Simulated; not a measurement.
# Infrared lines of NaCl

NaCl in the cubic space group Fm3̄m, with a = 5.464 Å. The modes were computed with LDA from force constants that density-functional perturbation theory gave on 4 × 4 × 4 wavevectors (a plane-wave cutoff of 420 eV and 8 × 8 × 8 k-points), at the computed lattice constants. Each line is drawn with a width of 6 cm⁻¹, chosen for the plot; the lines are those of transverse modes, and the longitudinal ones of polar modes lie higher.

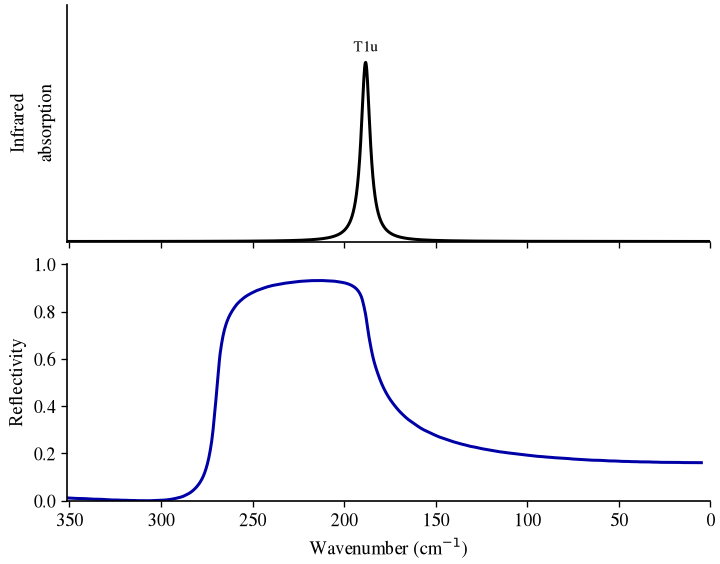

With two atoms in the primitive cell there are 3 optical modes. The two transverse ones lie at 188.3 cm⁻¹; the longitudinal one is lifted by its electric field. More than 80 % of the light is reflected from about 190 to 260 cm⁻¹: the reststrahlen band. The reflectivity treats each mode as an oscillator whose damping is assumed to be 2 % of its frequency.

Cost of the run (DFPT phonons, LDA, NaCl, 2 atoms, k-mesh 8×8×8, cutoff 420 eV, q-mesh 4×4×4): 66 s of wall time on 4 threads of Intel Xeon Platinum 8488C (Sapphire Rapids), shared host.
